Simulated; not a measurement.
# AlN (F-43m): optical mode 1 T2, singlet against strain, fitted and tested on a withheld row

System: AlN (F-43m), 1 N and 1 Al in the cell. From the study “AlN (F-43m): modes against biaxial strain in the (001) plane”.

Method: DFT LDA, scalar-relativistic, plane waves, PAW; PAW set soft_1. Settings shared by all rows: cutoff 420 eV. These are harmonic frequencies at zero temperature: anharmonic shifts, linewidths and thermal expansion are left out. The PAW files were made for PBE; the program adapts parts of them to the functional of the run, but their partial waves stay those of PBE, an approximation that was not tested in this session. Only the zone centre was solved, so an instability at another wavevector cannot show here.

Without the LO-TO term; optical modes are counted from below at rest and tracked from member to member by their patterns, and modes that stay within 0.3 cm⁻¹ of each other stand once; labels, where given, are those at rest; the edges not held and the atoms are relaxed in each cell.

The table, with one value held back:

```csv
strain (%),"optical mode 1 T2, singlet (cm⁻¹)"
-4,728.4
-3,712.2
-2,696.3
-1,680.6
0,665.0
1,649.5
2,634.2
3,618.8
4,?
```

Fit the rows given and predict the optical mode 1 T2, singlet at strain = 4 %.

**Law.** A mode that keeps its pattern shifts smoothly with strain, linearly at first; a cubic holds the slope and its change. In symbols, ω = c0 + c1 x + c2 x² + c3 x³, x in %, with optical mode 1 T2, singlet in cm⁻¹.

**Fit.** Least squares on 8 rows gives c0 = 665.001, c1 = -15.505, c2 = 0.057251 and c3 = -0.0070707.

```csv
strain (%),computed,fit,computed − fit
-4,728.4,728.39,0.01
-3,712.2,712.22,-0.02
-2,696.3,696.30,0.00
-1,680.6,680.57,0.03
0,665.0,665.00,0.00
1,649.5,649.55,-0.05
2,634.2,634.16,0.04
3,618.8,618.81,-0.01
```

At zero strain the mode shifts by -15.5 cm⁻¹, or -2.33 %, for each percent of strain.

**Prediction.** At strain = 4 % the law predicts 603.44 cm⁻¹. The computed value is 603.3 cm⁻¹, 0.14 below the prediction (under 0.1 % of it). The row lies beyond the fitted rows, so this is an extrapolation. The miss is 5.7 times the rms residual of the fit, 0.03.

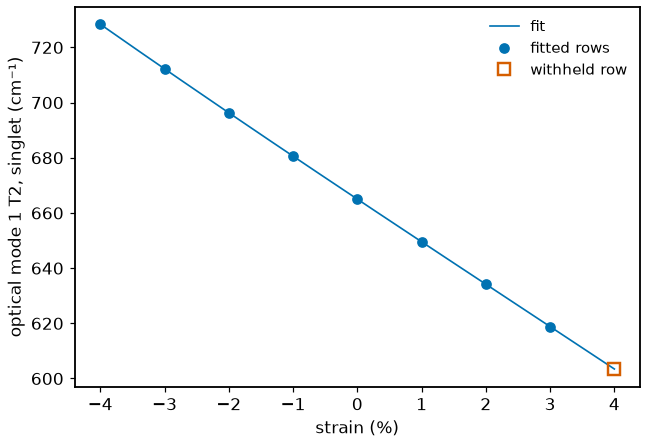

The rows, the fitted law and the withheld row.

Measured cost of this study's runs, whether or not they are used above (LDA, AlN, 2 atoms, cutoff 420 eV), all on 4 threads of Intel Xeon Platinum 8559C (Emerald Rapids), shared host:

| run | k-mesh | runs | wall time |
| --- | --- | --- | --- |
| cell relaxation | 10×10×10 | 1 | 0.99 s |
| cell relaxation | 12×12×12 | 9 | 1.1 to 3.9 s each |
| DFPT phonons | 12×12×12 | 9 | 3.4 to 15 s each |

[Logs are printed without paths, hosts, clocks, repeated set-up lines and the standing remarks that a program may print on its own settings, such as how far it seeks lower states.]

[Hosts, paths, dates, database ids (printed as entryN), source tags and the programs' standing remarks are cut or masked in the printed files.]
